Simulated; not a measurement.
## Single-point calculation of TaN

TaN (R-3m, 2 atoms in the cell), computed with DFT PBEsol, scalar-relativistic, plane waves, PAW, PAW set soft_1, no spin polarisation.

The structure derives from an entry of the Crystallography Open Database. Figures and captions count atoms from 1; the log counts them from 0 in places.

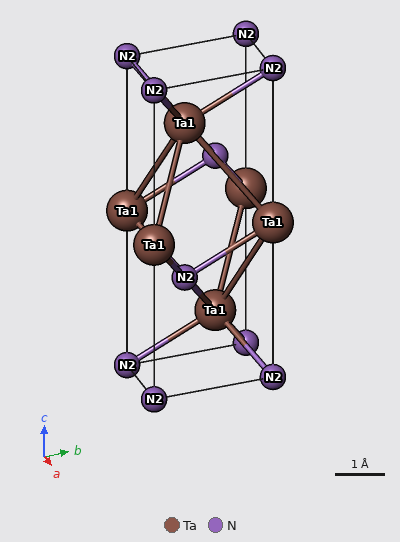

Fig. 1: The structure (ball-and-stick view of the cell 3 times as large as that of the calculation, set on its symmetry axes, seen slightly off an axis; atoms are numbered from 1 in the order of the input).

## Input
```yaml
crystal:
  lattice:
    - [-0.2507667144, 2.009750543, 2.009750543]
    - [2.009750543, -0.2507667144, 2.009750543]
    - [2.009750543, 2.009750543, -0.2507667144]
  atoms:
    - { symbol: Ta, position: [0.5, 0.5, 0.5] }
    - { symbol: "N", position: [0.0, 0.0, 0.0] }
basis:
  ecutwfc: 520.0
kpoints:
  mp_grid: { grid: [20, 20, 20] }
hamiltonian:
  xc: pbesol
  pseudopotentials: { kind: paw, paw: { folder: soft_1 } }
scf:
  occupations: { method: gaussian, width: 0.15 }
output:
  forces: true
  stress: true
  eigenvalues: true
  write_density: true
  write_potential: true
  elf: true
  volumetric_format: npy
```

Launch command:
```bash
dft run input.yaml --threads 1 --pin off --max-ram 2048MiB --backend cpu --events-out ev --progress --plain --runs-dir out
```

## Log
```
Warning: [file] the record states the generating functional pbe (its physics header spells it `PBE`), which answers neither for hamiltonian.xc's functional nor for the pbesol family's — results may be inconsistent (PPs are generated against a specific XC)
Warning: [file] the record states the generating functional pbe (its physics header spells it `PBE`), which answers neither for hamiltonian.xc's functional nor for the pbesol family's — results may be inconsistent (PPs are generated against a specific XC)
Engine: dft, x86_64-unknown-linux-gnu
Pseudopotentials: kind: paw
Pseudopotential: Ta, paw, valence charge 13, recommended cutoff 420 eV (normal), [file]
Pseudopotential: N, paw, valence charge 5, recommended cutoff 420 eV (normal), [file]
Functional definition: PBEsol
  exchange = pbesol_x
  correlation = pbesol_c
Crystal: 2 atoms, lattice volume = 19.258 Å³
Basis set: ecut = 520 eV, 501 PW (Γ), exchange–correlation on 48×48×48 points (8 copies of the dense FFT grid, shifted against one another)
Bands: 13, of which v1, the nominal top of the filled ones, is band 9 counted from 1 (8 counted from 0)
Symmetry: 12 space group operations
Space group: R-3m (ITA 166), of the structure as read, at distance tolerance 2.7e-5 Å
k-points: 781 of 8000
Non-local potential: Ta, projectors of the file, l = 0: 3, l = 1: 2, l = 2: 2, l = 3: 1
Non-local potential: N, projectors of the file, l = 0: 2, l = 1: 2, l = 2: 1
PAW form: soft (Blöchl's): semilocal exchange-correlation on the pseudo side does not see the compensation charge
PAW frozen core: Ta, regenerated for the run's functional, and the local potential with it (the file was generated under x = pbe(κ = 0.804, μ = 0.2195149727645171), c = pbe(β = 0.06672455060314922))
PAW frozen core: N, regenerated for the run's functional, and the local potential with it (the file was generated under x = pbe(κ = 0.804, μ = 0.2195149727645171), c = pbe(β = 0.06672455060314922))
PAW one-centre angular grid: Ta, 590 points (default); XC on 64 Gauss nodes
PAW one-centre angular grid: N, 110 points (default); XC on 64 Gauss nodes
Initial density: superposition of atomic densities (chi_scale 0.1, normalization cell, long waves kept (reshape's long-wave potential 0.00 eV rms))
Initial wavefunctions: pseudopotential atomic-orbital guess
Functional: x = pbesol(κ = 0.804, μ = 0.12345679012345678), c = pbesol(β = 0.046)
SCF iter   1: F=—  HF=-10187.688617 eV  |F-HF|=—  |Δ(HF+E_count)|=         —  Δρ=5.62e-2  dr2=5.82e-1  ethr=3.10e-3  ⟨swp⟩=5.0  Hψ=49679  notcnv=0
preconditioner: auto → none  [metal: Δε(μ)=0.005 eV  Ē_g=12.178 eV  σ=0.150 eV  W_gap=0.02  n_scr=6 (ndim 8)  ℏωp=26.8 eV  f_vac=0.000  D(μ)=0.78/eV (n_scr^D=6)  sad-step TF]
SCF iter   2: F=—  HF=-10187.627459 eV  |F-HF|=—  |Δ(HF+E_count)|=   6.12e-2  Δρ=3.65e-2  dr2=2.61e-1  ethr=3.10e-3  ⟨swp⟩=1.0  Hψ=16407  notcnv=0  defer=5
SCF iter   3: F=—  HF=-10187.566747 eV  |F-HF|=—  |Δ(HF+E_count)|=   6.07e-2  Δρ=2.65e-3  dr2=5.02e-4  ethr=1.45e-3  ⟨swp⟩=2.0  Hψ=16362  notcnv=0  defer=19
SCF iter   4: F=—  HF=-10187.566777 eV  |F-HF|=—  |Δ(HF+E_count)|=   2.95e-5  Δρ=4.98e-4  dr2=5.43e-5  ethr=2.79e-6  ⟨swp⟩=2.3  Hψ=20514  notcnv=0  defer=24
SCF iter   5: F=—  HF=-10187.566766 eV  |F-HF|=—  |Δ(HF+E_count)|=   1.08e-5  Δρ=4.65e-5  dr2=1.11e-7  ethr=3.01e-7  ⟨swp⟩=2.3  Hψ=14642  notcnv=0  defer=27
SCF iter   6: F=-10187.566766 eV  HF=-10187.566766 eV  |F-HF|=3.15e-10  |Δ(HF+E_count)|=   9.14e-8  Δρ=4.76e-6  dr2=1.40e-9  ethr=5.56e-10  ⟨swp⟩=9.0  Hψ=67838  notcnv=0
SCF 1 converged in 6 iterations: F = -10187.566766 eV  dr2 = 1.40e-9
  greatest PAW one-centre occupation: 0.999 electrons in one spin orbital (limit 2), on the Ta atom at site 0 (counted from 0), in its partial waves of l = 0
SCF converged after 6 iterations
Free energy (F): -10187.566766 eV
Harris-Foulkes:  -10187.566766 eV  (|F-HF|=3.15e-10)
Internal energy: -10187.557538 eV  (E = F + TS)
E sigma→0 (E₀):  -10187.562152 eV
Entropy (-TS):   -0.009228 eV (-4.614 meV/atom)
Fermi energy:    23.534233 eV
--- Per-component energies (eV) ---
  E_band       = -9.115317
  E_kinetic    = 532.759337
  E_local      = -499.758128  (includes V_loc(G=0)·N_el)
  E_nonlocal   = 27.196765
  E_hartree    = 185.127312
  E_xc         = -381.616436
  E_vxc        = -313.591208  (∫ρ·V_xc dr)
  E_paw        = -8305.385562  (= ΣΔE_a)
  E_vpaw       = -125.976366  (= ΣTr[D̂ρ^β])
  E_aug_tail   = -0.000007  (compensation charges beyond the density's cutoff)
  E_ewald      = -1746.122631
  E_core_change = 0.241812  (= ΣΔE_core)
  E_smearing   = -0.009228  (= −TS)
  E_closure    = 0.000000  (closes the sum)
  Σ components = -10187.566766   (vs F -10187.566766, Δ=0.00e0)
--- Forces (eV/Å), atoms counted from 1 ---
  atom   1  Ta     0.00000000     0.00000000    -0.00000000
  atom   2  N     -0.00000000     0.00000000    -0.00000000
  max |Σ_I F_I| component: 1.46e-29 eV/Å
--- Stress (GPa, compression-positive) ---
       35.873761      11.934465      11.934465
       11.934465      35.873761      11.934465
       11.934465      11.934465      35.873761
  P = ⅓ Tr σ = 35.8738 GPa (358.738 kbar)
--- Band table (eV; the first three rows and the last of 781) ---
  k-point 0: bands = ["-45.5068", "-11.7630", "-11.7630", "-11.4384", "4.2662", "19.6574", "19.6574", "20.1176", "20.1176", "20.4770", "23.0419", "24.3731", "24.3731"]
  k-point 1: bands = ["-45.5047", "-11.7891", "-11.7625", "-11.4491", "4.3370", "19.1392", "19.2696", "20.1298", "20.3841", "20.6840", "23.1421", "24.6177", "24.6216"]
  k-point 2: bands = ["-45.4986", "-11.8699", "-11.7613", "-11.4742", "4.5440", "18.3043", "18.6314", "19.7427", "20.7374", "21.1852", "23.3778", "25.2396", "25.2835"]
  k-point 780: bands = ["-45.3344", "-12.9858", "-12.0490", "-12.0490", "8.3605", "12.7543", "14.4978", "14.4978", "26.7623", "27.5055", "27.5055", "27.7059", "33.1210"]
```

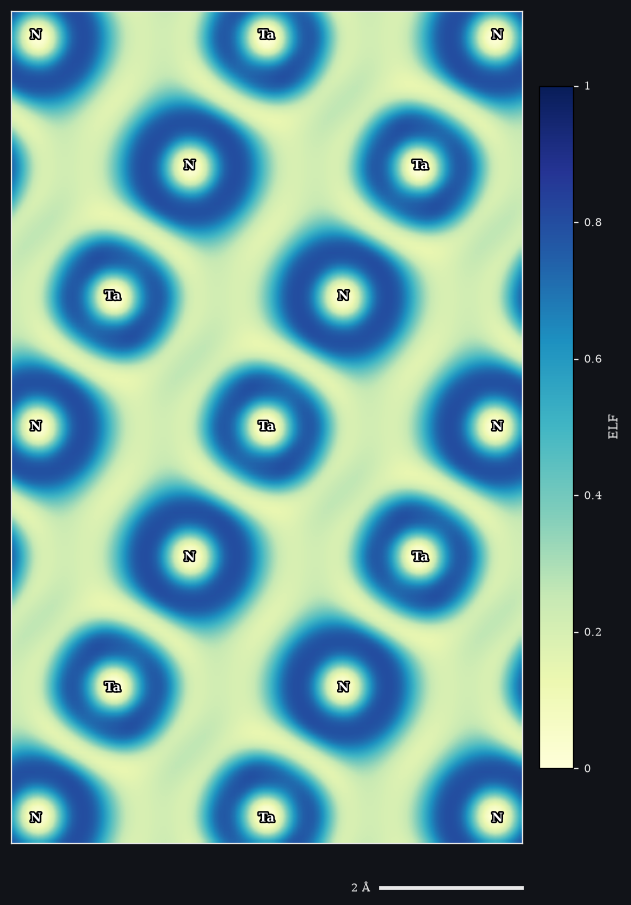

Fig. 2: ELF on the (110) plane of the conventional cell. Atoms in the plane: Ta and N. Ta–N (2.14 Å): the ELF peaks at about 0.80 in the valence shell of N, 0.6 Å from its nucleus, and drops to about 0.15 between the two atoms; no shared pair; the contact is polar. Ta–Ta (2.85 Å): the ELF is about 0.25 at the midpoint (no localised pair between them). The strong features right at Ta lie inside the PAW spheres (semicore, d or f shells) and say nothing about bonding. Core electrons are frozen (PAW), so the fields are smoothed inside the atomic spheres.

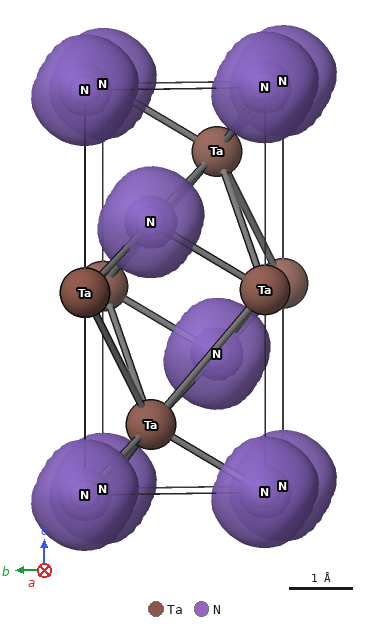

Fig. 3: Isosurface of the ELF at 0.65 (purple), seen at an oblique angle. Core shells and regions of very low density are left out. Sticks mark near contacts. The outline is the cell set on symmetry axes. Profiles from the grid: Ta–N (2.14 Å): the ELF peaks at about 0.80 in the valence shell of N, 0.6 Å from its nucleus, and drops to about 0.15 between the two atoms (a polar contact without a shared pair, in a metal). Ta–Ta (2.85 Å): the ELF is about 0.25 at the midpoint; no shared electron pair.

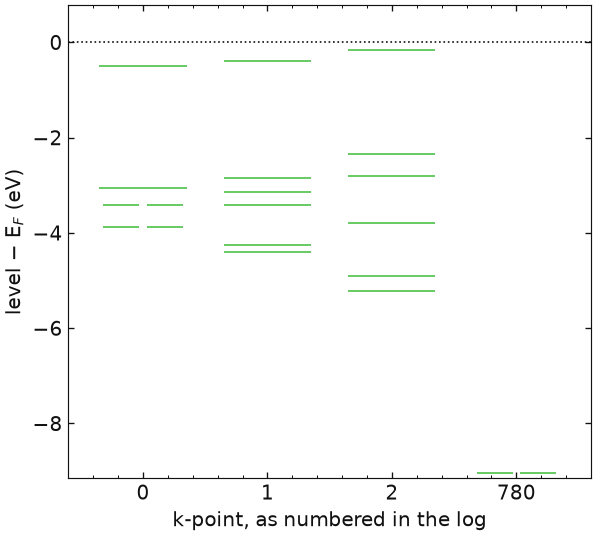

Fig. 4: Kohn–Sham levels near the Fermi level (dotted) at the few k-points that the log prints; levels within 0.02 eV of each other stand side by side. The system is metallic on the full mesh.

## Results in brief

```tsv
quantity	value
outcome	converged
space group (tolerance 0.01 Å)	R-3m (166)
electrons treated	18
free energy	−10187.5668 eV
Fermi energy	23.534 eV
gap on the k-point mesh	none (metallic)
pressure	35.87 GPa
largest force (length of the vector)	under 0.001 eV/Å
hardware	1 thread of AMD EPYC (Zen 5), 64 GiB of memory available, shared host
wall time	6.7 s
peak memory	0.56 GiB
```

## Remarks

The program warns: the PAW datasets were made with another functional. Spin–orbit coupling is left out, which matters for Ta. The cell is under a pressure of 36 GPa at this level, so it is not at its equilibrium volume.
